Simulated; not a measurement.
The coordinates of a crystal:

```cif
data_structure
_symmetry_space_group_name_H-M 'P 1'
_symmetry_Int_Tables_number 1
_cell_length_a 3.9699
_cell_length_b 3.9699
_cell_length_c 24.9247
_cell_angle_alpha 90.000
_cell_angle_beta 90.000
_cell_angle_gamma 90.000
_cell_volume 392.81
loop_
_atom_site_label
_atom_site_type_symbol
_atom_site_fract_x
_atom_site_fract_y
_atom_site_fract_z
_atom_site_occupancy
Ti1 Ti 0.50000 0.50000 0.30091 1
O1 O 0.50000 0.00000 0.30091 1
O2 O 0.00000 0.50000 0.30091 1
Ba1 Ba 0.00000 0.00000 0.38054 1
O3 O 0.50000 0.50000 0.38054 1
Ti2 Ti 0.50000 0.50000 0.46018 1
O4 O 0.50000 0.00000 0.46018 1
O5 O 0.00000 0.50000 0.46018 1
Ba2 Ba 0.00000 0.00000 0.53982 1
O6 O 0.50000 0.50000 0.53982 1
Ti3 Ti 0.50000 0.50000 0.61946 1
O7 O 0.50000 0.00000 0.61946 1
O8 O 0.00000 0.50000 0.61946 1
Ba3 Ba 0.00000 0.00000 0.69909 1
O9 O 0.50000 0.50000 0.69909 1
```

Characterise the structure given above.

Answer. The stoichiometry is BaTiO$_{3}$. Cell content 3 Ba, 3 Ti, 9 O; Z = 3. Ba takes three kinds of site: 1a with twelve O in a cuboctahedral arrangement at 2.81 Å; 1a with twelve O in a cuboctahedral arrangement at 2.81 Å; 1a with eight O at 2.81 Å. Ti takes three kinds of site: 1b with five O in a square pyramidal arrangement at 1.98 Å; 1b with six O in an octahedral arrangement at 1.98 Å; 1b with six O in an octahedral arrangement at 1.98 Å. The numbers of neighbours within bonding distance are O 4 to 6 (mean 5.4). The bonds build BaTiO3 layers parallel to (001).

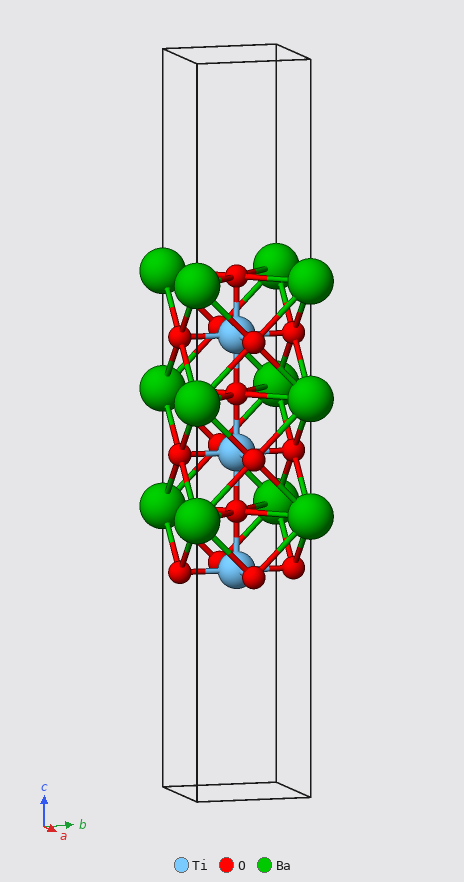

This ball-and-stick model is shown slightly off an axis. One simulation cell is framed, with atoms on its boundary repeated. Colours: barium green, titanium blue, oxygen red.

Provenance: a structure as deposited in the Crystallography Open Database, from which a slab was cut. Earlier steps of the study, as a rule a relaxation of our own, may have changed the cell and positions, so they can lie some per cent off the listed ones. It went into a calculation with the program.

At this level of theory the run's own cell isn't at rest (forces up to 2.5 eV/Å), so its distances can differ from those at equilibrium, the more so the softer the solid.

Timing: the PBEsol single point behind this (15 atoms in its input) needed 6.5 s of wall time on 2 threads of AMD EPYC 9R45 (Zen 5), with a peak memory of 0.84 GiB. Command: `dft run input.yaml --threads 2 --pin off --max-ram 5120MiB --backend cpu --events-out ev --progress --plain --runs-dir out`. The host was shared with other jobs. The program was a development build.
